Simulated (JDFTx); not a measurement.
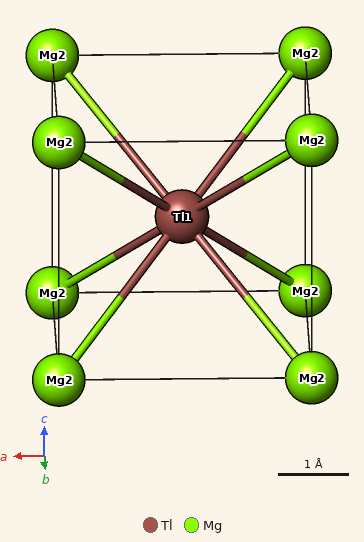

Figure 1. The structure as given in the input (ball-and-stick view of the cell of the calculation, seen at an oblique angle; atoms are numbered from 1 in the order of the input). An atom can appear more than once, as a periodic image.

**Geometry relaxation of MgTl (part 1 of 2)**

MgTl (Pm-3m, 2 atoms in the cell), computed with Kohn-Sham DFT of a periodic cell, TPSS, SG15-PBE-1.2, no spin polarisation (JDFTx 1.7.0 (patched build)).

The structure derives from an entry of the Crystallography Open Database.

Input file:
```
lattice \
    6.8559263801     0.0000000000     0.0000000000 \
    0.0000000000     6.8559263801     0.0000000000 \
    0.0000000000     0.0000000000     6.8559263801
coords-type Lattice
ion Tl     0.5000000000     0.5000000000     0.5000000000 1
ion Mg     0.0000000000     0.0000000000     0.0000000000 1

ion-species pseudo/Tl.upf
ion-species pseudo/Mg.upf
elec-cutoff 40 320
elec-ex-corr mgga-TPSS
kpoint-folding 3 3 3
elec-smearing Fermi 0.0018374661
elec-n-bands 18
electronic-SCF nIterations 100 energyDiffThreshold 1e-09
electronic-minimize nIterations 30 energyDiffThreshold 1e-7
forces-output-coords Cartesian
lattice-minimize nIterations 40 energyDiffThreshold 1e-6

dump-name run.$VAR
dump End Ecomponents EigStats BandEigs Kpoints Forces Stress
```

Launch command:
```bash
jdftx -c 1 -i MgTl.in -o MgTl.out
```

What the program printed:
```
*************** JDFTx 1.7.0 (patched build) ***************

Input parsed successfully to the following command list (including defaults):
[... the input with its defaults ...]

---------- Setting up symmetries ----------

Found 48 point-group symmetries of the bravais lattice
Found 48 space-group symmetries with basis
Applied RMS atom displacement 0 bohrs to make symmetries exact.

---------- Initializing the Grid ----------
R =
[      6.85593            0            0  ]
[            0      6.85593            0  ]
[            0            0      6.85593  ]
unit cell volume = 322.254
G =
[    0.91646          0          0  ]
[          0    0.91646          0  ]
[          0          0    0.91646  ]
Minimum fftbox size, Smin = [  56  56  56  ]
Chosen fftbox size, S = [  56  56  56  ]

---------- Initializing tighter grid for wavefunction operations ----------
R =
[      6.85593            0            0  ]
[            0      6.85593            0  ]
[            0            0      6.85593  ]
unit cell volume = 322.254
G =
[    0.91646          0          0  ]
[          0    0.91646          0  ]
[          0          0    0.91646  ]
Minimum fftbox size, Smin = [  40  40  40  ]
Chosen fftbox size, S = [  40  40  40  ]

---------- Exchange Correlation functional ----------
Initalized TPSS mGGA exchange.
Initalized TPSS mGGA correlation.

---------- Setting up pseudopotentials ----------
Width of ionic core gaussian charges (only for fluid interactions / plotting) set to 0

Reading pseudopotential file 'pseudo/Tl.upf':
  'Tl' pseudopotential, 'PBE' functional
  Generated using ONCVPSP code by D. R. Hamann
  13 valence electrons, 0 orbitals, 8 projectors, 602 radial grid points, with lMax = 3
  Core radius for overlap checks: 2.78 bohrs.

Reading pseudopotential file 'pseudo/Mg.upf':
  'Mg' pseudopotential, 'PBE' functional
  Generated using ONCVPSP code by D. R. Hamann
  10 valence electrons, 0 orbitals, 4 projectors, 602 radial grid points, with lMax = 1
  Core radius for overlap checks: 2.17 bohrs.

Initialized 2 species with 2 total atoms.

Folded 1 k-points by 3x3x3 to 27 k-points.

---------- Setting up k-points, bands, fillings ----------
Reduced to 4 k-points under symmetry.
Computing the number of bands and number of electrons
Calculating initial fillings.
nElectrons:  23.000000   nBands: 18   nStates: 4

----- Setting up reduced wavefunction bases (one per k-point) -----
average nbasis = 3903.667 , ideal nbasis = 3893.879

---------- Setting up ewald sum ----------
Optimum gaussian width for ewald sums = 2.436714 bohr.
Real space sum over 1331 unit cells with max indices [  5  5  5  ]
Reciprocal space sum over 2197 terms with max indices [  6  6  6  ]

---------- Allocating electronic variables ----------
Initializing wave functions:  (No orbitals for LCAO)  bandwidth-limited random numbers

--------- Lattice Minimization ---------

Setting the auxilliary hamiltonian equal to the subspace hamiltonian.

-------- Electronic minimization -----------
Will mix electronic and kinetic density at each iteration.
	FillingsUpdate:  mu: +0.868788645  nElectrons: 23.000000
	FillingsUpdate:  mu: +0.089593750  nElectrons: 23.000000
SCF: Cycle:  0   F: -96.213288542122370   dF: -3.670e+01   |Residual|: 7.617e+00   |deigs|: 2.058e+00
	FillingsUpdate:  mu: +0.246101058  nElectrons: 23.000000
SCF: Cycle:  1   F: -99.462367810480899   dF: -3.249e+00   |Residual|: 1.016e+01   |deigs|: 2.785e-01
	FillingsUpdate:  mu: -0.109090211  nElectrons: 23.000000
SCF: Cycle:  2   F: -95.180413809347712   dF: +4.282e+00   |Residual|: 2.089e+01   |deigs|: 5.791e-01
	FillingsUpdate:  mu: +0.520409982  nElectrons: 23.000000
SCF: Cycle:  3   F: -102.030720398187171   dF: -6.850e+00   |Residual|: 2.029e+00   |deigs|: 2.029e+00
	FillingsUpdate:  mu: +0.443450911  nElectrons: 23.000000
SCF: Cycle:  4   F: -102.094972255832602   dF: -6.425e-02   |Residual|: 8.950e-01   |deigs|: 1.644e-01
	FillingsUpdate:  mu: +0.412178674  nElectrons: 23.000000
SCF: Cycle:  5   F: -102.151835139746552   dF: -5.686e-02   |Residual|: 5.895e-01   |deigs|: 1.131e-01
	FillingsUpdate:  mu: +0.382715499  nElectrons: 23.000000
SCF: Cycle:  6   F: -102.178270990207807   dF: -2.644e-02   |Residual|: 6.677e-01   |deigs|: 3.640e-02
	FillingsUpdate:  mu: +0.373333386  nElectrons: 23.000000
SCF: Cycle:  7   F: -102.187993994560131   dF: -9.723e-03   |Residual|: 4.347e-01   |deigs|: 2.369e-02
	FillingsUpdate:  mu: +0.359694648  nElectrons: 23.000000
SCF: Cycle:  8   F: -102.194511832258740   dF: -6.518e-03   |Residual|: 8.946e-02   |deigs|: 3.599e-02
	FillingsUpdate:  mu: +0.358285778  nElectrons: 23.000000
SCF: Cycle:  9   F: -102.194681194048982   dF: -1.694e-04   |Residual|: 2.114e-02   |deigs|: 7.911e-03
	FillingsUpdate:  mu: +0.358810847  nElectrons: 23.000000
SCF: Cycle: 10   F: -102.194714203296314   dF: -3.301e-05   |Residual|: 3.246e-02   |deigs|: 2.703e-03
	FillingsUpdate:  mu: +0.359077700  nElectrons: 23.000000
SCF: Cycle: 11   F: -102.194735294257001   dF: -2.109e-05   |Residual|: 3.059e-03   |deigs|: 2.898e-03
	FillingsUpdate:  mu: +0.358903869  nElectrons: 23.000000
SCF: Cycle: 12   F: -102.194737088305388   dF: -1.794e-06   |Residual|: 1.943e-03   |deigs|: 5.534e-04
	FillingsUpdate:  mu: +0.358902472  nElectrons: 23.000000
SCF: Cycle: 13   F: -102.194737430341902   dF: -3.420e-07   |Residual|: 1.730e-03   |deigs|: 2.144e-04
	FillingsUpdate:  mu: +0.358943156  nElectrons: 23.000000
SCF: Cycle: 14   F: -102.194737389365670   dF: +4.098e-08   |Residual|: 3.070e-04   |deigs|: 1.759e-04
	FillingsUpdate:  mu: +0.358929653  nElectrons: 23.000000
SCF: Cycle: 15   F: -102.194737457809097   dF: -6.844e-08   |Residual|: 1.715e-04   |deigs|: 6.470e-05
	FillingsUpdate:  mu: +0.358917531  nElectrons: 23.000000
SCF: Cycle: 16   F: -102.194737481275396   dF: -2.347e-08   |Residual|: 9.244e-05   |deigs|: 6.624e-05
	FillingsUpdate:  mu: +0.358916590  nElectrons: 23.000000
SCF: Cycle: 17   F: -102.194737481895103   dF: -6.197e-10   |Residual|: 3.453e-05   |deigs|: 4.109e-05
	FillingsUpdate:  mu: +0.358915851  nElectrons: 23.000000
SCF: Cycle: 18   F: -102.194737481913592   dF: -1.849e-11   |Residual|: 3.627e-05   |deigs|: 3.599e-05
SCF: Converged (|Delta E|<1.000000e-09 for 2 iters).

Setting wave functions to eigenvectors of Hamiltonian
# Lattice vectors:
R =
[      6.85593            0            0  ]
[            0      6.85593            0  ]
[            0            0      6.85593  ]
unit cell volume = 322.254

# Strain tensor in Cartesian coordinates:
[            0            0            0  ]
[            0            0            0  ]
[            0            0            0  ]

# Stress tensor in Cartesian coordinates [Eh/a0^3]:
[  -0.00015949            0            0  ]
[            0  -0.00015949            0  ]
[            0            0  -0.00015949  ]

# Ionic positions in lattice coordinates:
ion Tl   0.500000000000000   0.500000000000000   0.500000000000000 1
ion Mg   0.000000000000000   0.000000000000000   0.000000000000000 1

# Forces in Cartesian coordinates:
force Tl  -0.000000000000000  -0.000000000000000  -0.000000000000000 1
force Mg   0.000000000000000  -0.000000000000000   0.000000000000000 1

# Energy components:
   Eewald =      -70.8683495353830182
       EH =       23.9527744383061396
     Eloc =      -67.2627828261464202
      Enl =      -25.7263465762827011
      Exc =      -13.3163881059355180
       KE =       51.0273010166044116
-------------------------------------
     Etot =     -102.1937915888371151
       TS =        0.0009458930764709
-------------------------------------
        F =     -102.1947374819135916

LatticeMinimize: Iter:   0  F: -102.194737481913592  |grad|_K:  1.298e-02

-------- Electronic minimization -----------
Will mix electronic and kinetic density at each iteration.
	FillingsUpdate:  mu: +0.358915851  nElectrons: 23.000000
	FillingsUpdate:  mu: +0.357307088  nElectrons: 23.000000
SCF: Cycle:  0   F: -102.194846248552309   dF: -1.374e-04   |Residual|: 5.731e-02   |deigs|: 4.938e-04
	FillingsUpdate:  mu: +0.357387103  nElectrons: 23.000000
SCF: Cycle:  1   F: -102.194891910313672   dF: -4.566e-05   |Residual|: 2.591e-02   |deigs|: 1.526e-03
	FillingsUpdate:  mu: +0.357436863  nElectrons: 23.000000
SCF: Cycle:  2   F: -102.194902222868251   dF: -1.031e-05   |Residual|: 4.015e-03   |deigs|: 1.135e-03
	FillingsUpdate:  mu: +0.357422365  nElectrons: 23.000000
SCF: Cycle:  3   F: -102.194902968737793   dF: -7.459e-07   |Residual|: 1.924e-03   |deigs|: 2.518e-04
	FillingsUpdate:  mu: +0.357426277  nElectrons: 23.000000
SCF: Cycle:  4   F: -102.194903028847676   dF: -6.011e-08   |Residual|: 7.377e-04   |deigs|: 1.143e-04
	FillingsUpdate:  mu: +0.357427052  nElectrons: 23.000000
SCF: Cycle:  5   F: -102.194903033172025   dF: -4.324e-09   |Residual|: 6.637e-04   |deigs|: 2.426e-05
	FillingsUpdate:  mu: +0.357425021  nElectrons: 23.000000
SCF: Cycle:  6   F: -102.194903039184851   dF: -6.013e-09   |Residual|: 1.095e-04   |deigs|: 2.965e-05
	FillingsUpdate:  mu: +0.357424619  nElectrons: 23.000000
SCF: Cycle:  7   F: -102.194903039895209   dF: -7.104e-10   |Residual|: 1.134e-04   |deigs|: 1.189e-05
	FillingsUpdate:  mu: +0.357424378  nElectrons: 23.000000
SCF: Cycle:  8   F: -102.194903040113005   dF: -2.178e-10   |Residual|: 2.241e-05   |deigs|: 9.495e-06
SCF: Converged (|Delta E|<1.000000e-09 for 2 iters).

Setting wave functions to eigenvectors of Hamiltonian
LatticeMinimize: 	Wolfe criterion not satisfied: alpha: 1  (E-E0)/|gdotd0|: -0.981974  gdotd/gdotd0: 0.964592 (taking cubic step)

-------- Electronic minimization -----------
Will mix electronic and kinetic density at each iteration.
	FillingsUpdate:  mu: +0.357424378  nElectrons: 23.000000
	FillingsUpdate:  mu: +0.354223716  nElectrons: 23.000000
SCF: Cycle:  0   F: -102.194990612932344   dF: -5.509e-04   |Residual|: 1.145e-01   |deigs|: 5.607e-05
	FillingsUpdate:  mu: +0.354380604  nElectrons: 23.000000
SCF: Cycle:  1   F: -102.195174779540096   dF: -1.842e-04   |Residual|: 5.076e-02   |deigs|: 3.013e-03
	FillingsUpdate:  mu: +0.354480492  nElectrons: 23.000000
SCF: Cycle:  2   F: -102.195214082258659   dF: -3.930e-05   |Residual|: 6.721e-03   |deigs|: 2.224e-03
	FillingsUpdate:  mu: +0.354456058  nElectrons: 23.000000
SCF: Cycle:  3   F: -102.195215442446653   dF: -1.360e-06   |Residual|: 3.132e-03   |deigs|: 3.736e-04
	FillingsUpdate:  mu: +0.354460625  nElectrons: 23.000000
SCF: Cycle:  4   F: -102.195215517490141   dF: -7.504e-08   |Residual|: 1.185e-03   |deigs|: 1.579e-04
	FillingsUpdate:  mu: +0.354461119  nElectrons: 23.000000
SCF: Cycle:  5   F: -102.195215526818146   dF: -9.328e-09   |Residual|: 6.231e-04   |deigs|: 3.761e-05
	FillingsUpdate:  mu: +0.354458405  nElectrons: 23.000000
SCF: Cycle:  6   F: -102.195215536289439   dF: -9.471e-09   |Residual|: 2.052e-04   |deigs|: 3.496e-05
	FillingsUpdate:  mu: +0.354457726  nElectrons: 23.000000
SCF: Cycle:  7   F: -102.195215537033462   dF: -7.440e-10   |Residual|: 1.199e-04   |deigs|: 5.686e-06
	FillingsUpdate:  mu: +0.354457887  nElectrons: 23.000000
SCF: Cycle:  8   F: -102.195215537298424   dF: -2.650e-10   |Residual|: 2.515e-05   |deigs|: 7.096e-06
SCF: Converged (|Delta E|<1.000000e-09 for 2 iters).

Setting wave functions to eigenvectors of Hamiltonian
# Lattice vectors:
R =
[      6.87843            0            0  ]
[            0      6.87843            0  ]
[            0            0      6.87843  ]
unit cell volume = 325.438

# Strain tensor in Cartesian coordinates:
[   0.00328274            0            0  ]
[            0   0.00328274            0  ]
[            0            0   0.00328274  ]

# Stress tensor in Cartesian coordinates [Eh/a0^3]:
[ -0.000140869            0            0  ]
[            0 -0.000140869            0  ]
[            0            0 -0.000140869  ]

# Ionic positions in lattice coordinates:
ion Tl   0.500000000000000   0.500000000000000   0.500000000000000 1
ion Mg   0.000000000000000   0.000000000000000   0.000000000000000 1

# Forces in Cartesian coordinates:
force Tl  -0.000000000000000   0.000000000000000  -0.000000000000000 1
force Mg   0.000000000000000   0.000000000000000  -0.000000000000000 1

# Energy components:
   Eewald =      -70.6364685011285047
       EH =       24.0770915684262654
     Eloc =      -67.6149355724806469
      Enl =      -25.7300417350706070
      Exc =      -13.3121640735334967
       KE =       51.0222478947999889
-------------------------------------
     Etot =     -102.1942704189870028
       TS =        0.0009451183114211
-------------------------------------
        F =     -102.1952155372984237

LatticeMinimize: Iter:   1  F: -102.195215537298424  |grad|_K:  1.158e-02  alpha:  3.000e+00  linmin: -1.000e+00

-------- Electronic minimization -----------
Will mix electronic and kinetic density at each iteration.
	FillingsUpdate:  mu: +0.354457887  nElectrons: 23.000000
	FillingsUpdate:  mu: +0.317649900  nElectrons: 23.000000
SCF: Cycle:  0   F: -102.167863343635233   dF: -7.918e-02   |Residual|: 1.314e+00   |deigs|: 5.450e-03
	FillingsUpdate:  mu: +0.319339896  nElectrons: 23.000000
SCF: Cycle:  1   F: -102.191123342949965   dF: -2.326e-02   |Residual|: 5.925e-01   |deigs|: 3.631e-02
	FillingsUpdate:  mu: +0.320698695  nElectrons: 23.000000
SCF: Cycle:  2   F: -102.196976948954969   dF: -5.854e-03   |Residual|: 9.110e-02   |deigs|: 2.824e-02
	FillingsUpdate:  mu: +0.320377517  nElectrons: 23.000000
SCF: Cycle:  3   F: -102.197149108286439   dF: -1.722e-04   |Residual|: 4.565e-02   |deigs|: 5.232e-03
	FillingsUpdate:  mu: +0.320512233  nElectrons: 23.000000
SCF: Cycle:  4   F: -102.197171442604940   dF: -2.233e-05   |Residual|: 1.524e-02   |deigs|: 2.547e-03
	FillingsUpdate:  mu: +0.320485903  nElectrons: 23.000000
SCF: Cycle:  5   F: -102.197175836393612   dF: -4.394e-06   |Residual|: 3.072e-03   |deigs|: 8.536e-04
	FillingsUpdate:  mu: +0.320475213  nElectrons: 23.000000
SCF: Cycle:  6   F: -102.197176302149956   dF: -4.658e-07   |Residual|: 2.711e-03   |deigs|: 7.778e-05
	FillingsUpdate:  mu: +0.320469954  nElectrons: 23.000000
SCF: Cycle:  7   F: -102.197176443409020   dF: -1.413e-07   |Residual|: 6.225e-04   |deigs|: 1.344e-04
	FillingsUpdate:  mu: +0.320467293  nElectrons: 23.000000
SCF: Cycle:  8   F: -102.197176453702752   dF: -1.029e-08   |Residual|: 2.293e-04   |deigs|: 1.702e-05
	FillingsUpdate:  mu: +0.320465489  nElectrons: 23.000000
SCF: Cycle:  9   F: -102.197176456319568   dF: -2.617e-09   |Residual|: 4.136e-05   |deigs|: 1.389e-05
	FillingsUpdate:  mu: +0.320465604  nElectrons: 23.000000
SCF: Cycle: 10   F: -102.197176456455068   dF: -1.355e-10   |Residual|: 4.491e-05   |deigs|: 4.249e-06
	FillingsUpdate:  mu: +0.320465742  nElectrons: 23.000000
SCF: Cycle: 11   F: -102.197176456518591   dF: -6.352e-11   |Residual|: 2.117e-05   |deigs|: 1.505e-06
SCF: Converged (|Delta E|<1.000000e-09 for 2 iters).
```
